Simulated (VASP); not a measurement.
# A single sheet of NbMoS4 in VASP

Aim: model a single sheet of NbMoS4 by a slab and find how far its highest filled level lies below the vacuum.

Calculated with VASP 6.6.1; LDA, spin-polarised, with small moments to start from; plane waves and PAW (S, Mo, Nb_pv).

### Step 1. The starting structure

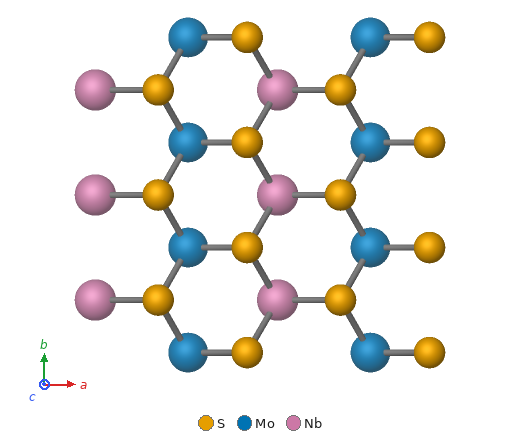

Start, viewed from above; sulfur orange, molybdenum blue, niobium pink. 2×3×1 cells are drawn. Some periodic images of atoms are drawn too.

The cell holds 6 atoms: 4 S, 1 Mo and 1 Nb. Its edges and angles: a = 5.703 Å, b = 3.286 Å, c = 18.118 Å, α = 90.0°, β = 90.0°, γ = 90.0°. It derives from NbMoS4. 1 sheet cut from a layered arrangement of the crystal. Vacuum lies along c.

As a file:

```xyz
6
Lattice="5.7031 0.0000 0.0000 0.0000 3.2861 0.0000 0.0000 0.0000 18.1184" Properties=species:S:1:pos:R:3
S     5.6484    0.0000   10.6184
S     2.8631    1.6430   10.5782
S     2.8639    1.6430    7.5395
S     5.6479    0.0000    7.5000
Mo    3.8006    0.0000    9.0580
Nb    0.8985    1.6430    9.0568
```

### Step 2. Surface relaxation

All atoms relax at the fixed cell.

Contents of INCAR:

```
SYSTEM = NbMoS4
PREC = Normal
ENCUT = 300
EDIFF = 1E-05
NELM = 120
ISMEAR = 0
SIGMA = 0.05
LREAL = .FALSE.
ALGO = Fast
GGA = CA
NBANDS = 29
ISPIN = 2
MAGMOM = 0.6 0.6 0 0 0 0
LMAXMIX = 4
LORBIT = 11
LWAVE = .FALSE.
LCHARG = .FALSE.
KPAR = 2
IBRION = 2
NSW = 40
ISIF = 2
EDIFFG = -0.03
POTIM = 0.4
MAXMIX = 40
IDIPOL = 3
LDIPOL = .TRUE.
DIPOL = 0.5 0.5 0.5
```

Contents of POSCAR:

```
NbMoS4
1.0
    5.7030694290      0.0000000000      0.0000000000
    0.0000000000      3.2860748100      0.0000000000
    0.0000000000      0.0000000000     18.1184382997
S Mo Nb
4 1 1
Direct
    0.9904068030      0.0000000000      0.5860570390
    0.5020289570      0.5000000000      0.5838360900
    0.5021627840      0.5000000000      0.4161242300
    0.9903267730      0.0000000000      0.4139429610
    0.6664211680      0.0000000000      0.4999334870
    0.1575429340      0.5000000000      0.4998689500
```

Contents of KPOINTS:

```
Automatic mesh
0
Gamma
4 7 1
0 0 0
```

Potentials, in the order of the species: S, Mo and Nb_pv (LDA family, release 64).

The run is started by

```console
$ mpirun -np 2 vasp_std
```

What it wrote:

```text
[banner, memory and clock lines left out]
running    2 mpi-ranks, on    1 nodes
 distrk:  each k-point on    1 cores,    2 groups
 distr:  one band on    1 cores,    1 groups

 POSCAR found type information on POSCAR S MoNb
 POSCAR found :  3 types and       6 ions
 LDA part: xc-table for (Slater(with rela. corr.)+CA(PZ))
 , standard interpolation
 POSCAR, INCAR and KPOINTS ok, starting setup
 FFT: planning ... GRIDC
 FFT: planning ... GRID_SOFT
 FFT: planning ... GRID
 WAVECAR not read
 entering main loop
       N       E                     dE             d eps       ncg     rms          rms(c)
DAV:   1     0.225830301530E+03    0.22583E+03   -0.13170E+04  1600   0.711E+02
DAV:   2    -0.231919326576E+02   -0.24902E+03   -0.24375E+03  1961   0.234E+02
DAV:   3    -0.500835659945E+02   -0.26892E+02   -0.26521E+02  1691   0.751E+01
DAV:   4    -0.510880481149E+02   -0.10045E+01   -0.99758E+00  2112   0.188E+01
DAV:   5    -0.511087947280E+02   -0.20747E-01   -0.20716E-01  1858   0.229E+00    0.363E+01
RMM:   6    -0.483971767137E+02    0.27116E+01   -0.10279E+01  1545   0.145E+01    0.121E+01
RMM:   7    -0.482528148142E+02    0.14436E+00   -0.27986E+00  1430   0.837E+00    0.114E+01
RMM:   8    -0.479974573821E+02    0.25536E+00   -0.20288E+00  1525   0.636E+00    0.377E+00
RMM:   9    -0.477664834696E+02    0.23097E+00   -0.44674E-01  1609   0.397E+00    0.147E+00
RMM:  10    -0.477579399959E+02    0.85435E-02   -0.96838E-02  1431   0.176E+00    0.148E+00
RMM:  11    -0.477701879596E+02   -0.12248E-01   -0.35506E-02  1557   0.892E-01    0.630E-01
RMM:  12    -0.477683134918E+02    0.18745E-02   -0.12679E-02  1472   0.547E-01    0.345E-01
RMM:  13    -0.477767314826E+02   -0.84180E-02   -0.49511E-03  1651   0.303E-01    0.217E-01
RMM:  14    -0.477807410259E+02   -0.40095E-02   -0.15177E-03  1447   0.182E-01    0.126E-01
RMM:  15    -0.477812188772E+02   -0.47785E-03   -0.71479E-04  1647   0.115E-01    0.145E-01
RMM:  16    -0.477815858410E+02   -0.36696E-03   -0.12924E-04  1362   0.568E-02    0.749E-02
RMM:  17    -0.477820459250E+02   -0.46008E-03   -0.27710E-04  1355   0.574E-02    0.308E-02
RMM:  18    -0.477820693550E+02   -0.23430E-04   -0.27383E-05  1014   0.337E-02    0.213E-02
RMM:  19    -0.477821243949E+02   -0.55040E-04   -0.74462E-06   910   0.187E-02    0.128E-02
RMM:  20    -0.477821906618E+02   -0.66267E-04   -0.43437E-06   897   0.130E-02    0.566E-03
RMM:  21    -0.477822383205E+02   -0.47659E-04   -0.22964E-06   841   0.103E-02    0.516E-03
RMM:  22    -0.477822871793E+02   -0.48859E-04   -0.23156E-06   746   0.783E-03    0.457E-03
RMM:  23    -0.477823099327E+02   -0.22753E-04   -0.14414E-06   722   0.717E-03    0.175E-03
RMM:  24    -0.477823251351E+02   -0.15202E-04   -0.12491E-06   677   0.619E-03    0.224E-03
RMM:  25    -0.477823284476E+02   -0.33125E-05   -0.55376E-07   587   0.555E-03
   1 F= -.47782328E+02 E0= -.47780064E+02  d E =-.477823E+02  mag=    -0.0001
 curvature:   0.00 expect dE= 0.000E+00 dE for cont linesearch  0.000E+00
 trial: gam= 0.00000 g(F)=  0.221E-01 g(S)=  0.000E+00 ort = 0.000E+00 (trialstep = 0.100E+01)
 search vector abs. value=  0.221E-01
 bond charge predicted
       N       E                     dE             d eps       ncg     rms          rms(c)
DAV:   1    -0.477919676541E+02   -0.96425E-02   -0.95072E-01  1512   0.457E+00    0.730E-01
RMM:   2    -0.477928734180E+02   -0.90576E-03   -0.59260E-02  1522   0.177E+00    0.847E-01
RMM:   3    -0.477971758724E+02   -0.43025E-02   -0.11671E-02  1437   0.714E-01    0.237E-01
RMM:   4    -0.477969963934E+02    0.17948E-03   -0.29693E-03  1595   0.393E-01    0.252E-01
RMM:   5    -0.477972137472E+02   -0.21735E-03   -0.73153E-04  1612   0.146E-01    0.142E-01
RMM:   6    -0.477972291390E+02   -0.15392E-04   -0.34817E-04  1547   0.844E-02    0.935E-02
RMM:   7    -0.477972484501E+02   -0.19311E-04   -0.24793E-04  1482   0.675E-02    0.719E-02
RMM:   8    -0.477972703791E+02   -0.21929E-04   -0.94776E-05  1339   0.465E-02    0.567E-02
RMM:   9    -0.477973079383E+02   -0.37559E-04   -0.18590E-05   930   0.322E-02    0.269E-02
RMM:  10    -0.477973152509E+02   -0.73126E-05   -0.47222E-06   898   0.196E-02
   2 F= -.47797315E+02 E0= -.47795293E+02  d E =-.149868E-01  mag=    -0.0000
[...]
3 F= -.47799331E+02 E0= -.47797466E+02  d E =-.170028E-01  mag=    -0.0003
[...]
4 F= -.47799335E+02 E0= -.47797478E+02  d E =-.170067E-01  mag=    -0.0002
[...]
5 F= -.47799685E+02 E0= -.47797920E+02  d E =-.349784E-03  mag=    -0.0014
[...]
6 F= -.47799766E+02 E0= -.47798029E+02  d E =-.431203E-03  mag=     0.0000
 curvature:  -0.79 expect dE=-0.227E-03 dE for cont linesearch -0.406E-06
 trial: gam= 0.52875 g(F)=  0.286E-03 g(S)=  0.000E+00 ort = 0.165E-04 (trialstep = 0.119E+01)
 search vector abs. value=  0.451E-03
 bond charge predicted
       N       E                     dE             d eps       ncg     rms          rms(c)
DAV:   1    -0.477996599602E+02    0.10239E-03   -0.40389E-02  1392   0.134E+00    0.103E-01
RMM:   2    -0.477998268053E+02   -0.16685E-03   -0.36447E-03  1686   0.405E-01    0.154E-01
RMM:   3    -0.478000245213E+02   -0.19772E-03   -0.88262E-04  1715   0.193E-01    0.547E-02
RMM:   4    -0.478000458977E+02   -0.21376E-04   -0.17054E-04  1514   0.707E-02    0.450E-02
RMM:   5    -0.478000468502E+02   -0.95258E-06   -0.25689E-05   961   0.374E-02
   7 F= -.47800047E+02 E0= -.47798335E+02  d E =-.280543E-03  mag=     0.0001
 trial-energy change:   -0.000281  1 .order   -0.000248   -0.000351   -0.000145
 step:   2.0358(harm=  2.0358)  dis= 0.00403  next Energy=   -47.800066 (dE=-0.300E-03)
 reached required accuracy - stopping structural energy minimisation
```

Elapsed: 39 s, on 2 MPI ranks of Intel Xeon 6975P-C (Granite Rapids), shared host; peak memory 0.44 GiB.

The logs omit lines about the potential files and the build; timing stands in the text.

OUTCAR, selected parts (step 2):

```text
ion  position               nearest neighbor table
   1  0.990  0.000  0.586-   5 2.42   6 2.46   6 2.46
   2  0.502  0.500  0.584-   5 2.43   5 2.43   6 2.48
   3  0.502  0.500  0.416-   5 2.43   5 2.43   6 2.48
   4  0.990  0.000  0.414-   5 2.42   6 2.46   6 2.46
   5  0.666  0.000  0.500-   4 2.42   1 2.42   3 2.43   3 2.43   2 2.43   2 2.43   6 3.25   6 3.25
                             6 3.33   6 3.33
   6  0.158  0.500  0.500-   4 2.46   4 2.46   1 2.46   1 2.46   3 2.48   2 2.48   5 3.25   5 3.25
                             5 3.33   5 3.33

  LATTYP: Found a simple orthorhombic cell.
 ALAT       =     3.2860748100
 B/A-ratio  =     1.7355263525
 C/A-ratio  =     5.5137023188

 Subroutine GETGRP returns: Found  2 space group operations
 (whereof  2 operations were pure point group operations)

The static configuration has the point symmetry C_1h.

 Found     12 irreducible k-points:

   k-points           NKPTS =     12   k-points in BZ     NKDIM =     12   number of bands    NBANDS=     29

   dimension x,y,z NGX =    24 NGY =   14 NGZ =   80
   dimension x,y,z NGXF=    48 NGYF=   28 NGZF=  160

   ENCUT  =  300.0 eV  22.05 Ry    4.70 a.u.   8.05  4.64 25.59*2*pi/ulx,y,z

   NELECT =      41.0000    total number of electrons

 k-points in reciprocal lattice and weights: Automatic mesh
   0.00000000  0.00000000  0.00000000       0.036
   0.25000000  0.00000000  0.00000000       0.071
   0.50000000  0.00000000  0.00000000       0.036
   0.00000000  0.14285714  0.00000000       0.071
   0.25000000  0.14285714  0.00000000       0.143
   0.50000000  0.14285714  0.00000000       0.071
   0.00000000  0.28571429  0.00000000       0.071
   0.25000000  0.28571429  0.00000000       0.143
   0.50000000  0.28571429  0.00000000       0.071
   0.00000000  0.42857143  0.00000000       0.071
   0.25000000  0.42857143  0.00000000       0.143
   0.50000000  0.42857143  0.00000000       0.071

 dipolmoment           0.000000      0.000000      0.000129 electrons x Angstroem

 average (electrostatic) potential at core
       1 -94.1093       2 -94.2340       3 -94.2348       4 -94.1103       5 -46.3753
       6 -43.0490

 E-fermi :  -2.7921

 spin component 1
 k-point     1 :       0.0000    0.0000    0.0000
  band No.  band energies     occupation
    ...
     16      -4.1511      1.00000
     17      -4.0108      1.00000
     18      -3.8812      1.00000
     19      -3.7731      1.00000
     20      -3.0289      1.00000
     21      -2.0292      0.00000
     22      -0.3439      0.00000
     23       0.0855      0.00000
     24       0.1025      0.00000
     25       0.1783      0.00000
    ...

 k-point     2 :       0.2500    0.0000    0.0000
  band No.  band energies     occupation
    ...
     16      -4.4345      1.00000
     17      -3.9866      1.00000
     18      -3.9820      1.00000
     19      -3.4805      1.00000
     20      -3.2602      1.00000
     21      -2.2448      0.00000
     22      -0.3746      0.00000
     23      -0.1053      0.00000
     24      -0.0728      0.00000
     25       0.4496      0.00000
    ...

 k-point     3 :       0.5000    0.0000    0.0000
  band No.  band energies     occupation
    ...
     16      -4.7890      1.00000
     17      -4.3713      1.00000
     18      -3.7381      1.00000
     19      -3.5765      1.00000
     20      -3.1383      1.00000
     21      -2.7647      0.21895
     22      -0.3693      0.00000
     23      -0.2977      0.00000
     24       0.0730      0.00000
     25       0.2599      0.00000
    ...

 k-point     4 :       0.0000    0.1429    0.0000
  band No.  band energies     occupation
    ...
     16      -4.6757      1.00000
     17      -4.5940      1.00000
     18      -4.0302      1.00000
     19      -3.4694      1.00000
     20      -2.8818      0.99438
     21      -2.2203      0.00000
     22      -0.5258      0.00000
     23      -0.0449      0.00000
     24       0.1053      0.00000
     25       0.4081      0.00000
    ...

 k-point     5 :       0.2500    0.1429    0.0000
  band No.  band energies     occupation
    ...
     16      -4.7774      1.00000
     17      -4.6735      1.00000
     18      -3.8618      1.00000
     19      -3.4180      1.00000
     20      -3.1442      1.00000
     21      -2.4807      0.00000
     22      -0.3994      0.00000
     23      -0.1349      0.00000
     24      -0.0980      0.00000
     25       0.3350      0.00000
    ...

 k-point     6 :       0.5000    0.1429    0.0000
  band No.  band energies     occupation
    ...
     17      -4.5648      1.00000
     18      -3.5380      1.00000
     19      -3.3644      1.00000
     20      -3.2324      1.00000
     21      -2.8928      0.99780
     22      -0.6026      0.00000
     23      -0.2089      0.00000
     24      -0.1239      0.00000
     25       0.1208      0.00000
     26       0.3933      0.00000
    ...

  Total       -4.2020503     -3.6231139     -0.3497515      0.0000000      0.0000000      0.0003271
  in kB      -19.8273634    -17.0956535     -1.6503017      0.0000000      0.0000000      0.0015436
  external PRESSURE =     -12.8577729 kB  Pullay stress =       0.0000000 kB

  energy-cutoff  :      300.00
  volume of cell :      339.55
      direct lattice vectors                 reciprocal lattice vectors
     5.703069429  0.000000000  0.000000000     0.175344174  0.000000000  0.000000000
     0.000000000  3.286074810  0.000000000     0.000000000  0.304314435  0.000000000
     0.000000000  0.000000000 18.118438300     0.000000000  0.000000000  0.055192395

 POSITION                                       TOTAL-FORCE (eV/Angst)
 -----------------------------------------------------------------------------------
      5.64417      0.00000     10.59054        -0.005710      0.000000     -0.004551
      2.86755      1.64304     10.56100        -0.004471      0.000000      0.013512
      2.86775      1.64304      7.55633        -0.003905      0.000000     -0.020531
      5.64395      0.00000      7.52650        -0.006796      0.000000     -0.001975
      3.79256      0.00000      9.05850        -0.003512      0.000000      0.005978
      0.90639      1.64304      9.05815         0.024394      0.000000      0.007567
 -----------------------------------------------------------------------------------
    total drift:                               -0.008823      0.000000     -0.005219

  FREE ENERGIE OF THE ION-ELECTRON SYSTEM (eV)
  ---------------------------------------------------
  free  energy   TOTEN  =       -47.8000468502 eV

  energy  without entropy=      -47.7966231107  energy(sigma->0) =      -47.79833498

 reached required accuracy - stopping structural energy minimisation

 vacuum level on the upper side and lower side of the slab         3.351         3.350

 total charge
# of ion       s       p       d       tot
------------------------------------------
    1        1.355   2.363   0.000   3.718
    2        1.356   2.341   0.000   3.698
    3        1.356   2.341   0.000   3.698
    4        1.355   2.363   0.000   3.718
    5        0.417   0.597   4.398   5.412
    6        0.352   6.436   3.109   9.897
--------------------------------------------------
tot          6.192  16.441   7.507  30.140

 magnetization (x)
# of ion       s       p       d       tot
------------------------------------------
    1        0.000   0.000   0.000   0.000
    2        0.000   0.000   0.000   0.000
    3        0.000   0.000   0.000   0.000
    4        0.000   0.000   0.000   0.000
    5       -0.000  -0.000  -0.000  -0.000
    6       -0.000  -0.000  -0.000  -0.000
--------------------------------------------------
tot          0.000   0.000  -0.000   0.000

[... 5 further parts left out ...]
```

CONTCAR:

```
NbMoS4
   1.00000000000000
     5.7030694290000001    0.0000000000000000    0.0000000000000000
     0.0000000000000000    3.2860748100000001    0.0000000000000000
     0.0000000000000000    0.0000000000000000   18.1184382996999993
  S               Mo              Nb
     4     1     1
Direct
     0.9896718586994466    0.0000000000000000    0.5845170483351687
     0.5028079185767202    0.5000000000000000    0.5828871561531695
     0.5028437931279991    0.5000000000000000    0.4170517239481047
     0.9896333434219196    0.0000000000000000    0.4154055804792910
     0.6650025507014800    0.0000000000000000    0.4999602133763985
     0.1589299544724305    0.5000000000000000    0.4999410347078596
```

The moments of the start collapse, so the state is non-magnetic; other starts or orders were not tried. The data set Mo keeps the semicore shell frozen, which is cheaper and a little less accurate. The run keeps the 2 symmetry operations of its start, so it cannot find a distortion of lower symmetry.

The steps of the relaxation:

| step | energy less that of the first step (eV) | largest force (eV/Å) |
| --- | --- | --- |
| 1 | 0.0000 | 0.4185 |
| 2 | -0.0150 | 0.1602 |
| 3 | -0.0170 | 0.0671 |
| 4 | -0.0170 | 0.0675 |
| 5 | -0.0174 | 0.0379 |
| 6 | -0.0174 | 0.0566 |
| 7 | -0.0177 | 0.0255 |

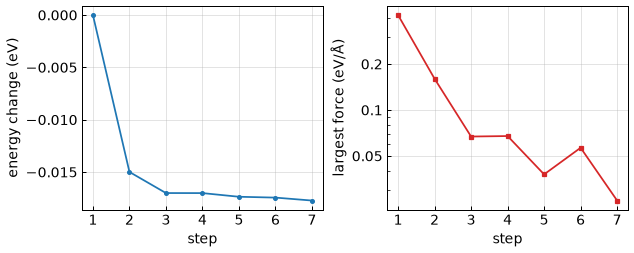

Energy and largest force along the relaxation.

The atoms that moved most (Å):

| atom | dx | dy | dz | length |
| --- | --- | --- | --- | --- |
| S1 | -0.004 | 0.000 | -0.028 | 0.028 |
| S4 | -0.004 | 0.000 | 0.027 | 0.027 |
| S2 | 0.004 | 0.000 | -0.017 | 0.018 |
| S3 | 0.004 | 0.000 | 0.017 | 0.017 |
| Mo5 | -0.008 | 0.000 | 0.000 | 0.008 |
| Nb6 | 0.008 | 0.000 | 0.001 | 0.008 |

Final coordinates:

```xyz
6
Lattice="5.7031 0.0000 0.0000 0.0000 3.2861 0.0000 0.0000 0.0000 18.1184" Properties=species:S:1:pos:R:3
S     5.6442    0.0000   10.5905
S     2.8675    1.6430   10.5610
S     2.8678    1.6430    7.5563
S     5.6439    0.0000    7.5265
Mo    3.7926    0.0000    9.0585
Nb    0.9064    1.6430    9.0582
```

This step gave:

```
electronic cycles       : 55
electrons               : 41
free energy (TOTEN)     : -47.80 eV
energy at zero smearing : -47.80 eV
Fermi energy            : -2.792 eV
metallic                : yes
dipole moment           : 0, 0, 1.29e-4 e·Å
```

The spin moment in the PAW sphere vanishes on all atoms.

The run ended after 7 ionic steps, 0.018 eV below its first step, once the forces on the free atoms met EDIFFG = -0.03.

(Part 1 of 3 ends here.)

[Lines on the potential files, build, host, timing and source positions are cut from VASP's logs without a mark.]

[Logs are printed without paths, hosts, clocks, repeated set-up lines and the standing remarks that a program may print on its own settings, such as how far it seeks lower states.]

[Hosts, paths, dates, database ids (printed as entryN), source tags and the programs' standing remarks are cut or masked in the printed files.]

[Runs that stopped without an error message from VASP are left out.]

[In band tables of VASP the shares of atoms and orbitals are scaled to a sum of 1 inside the atoms' spheres.]
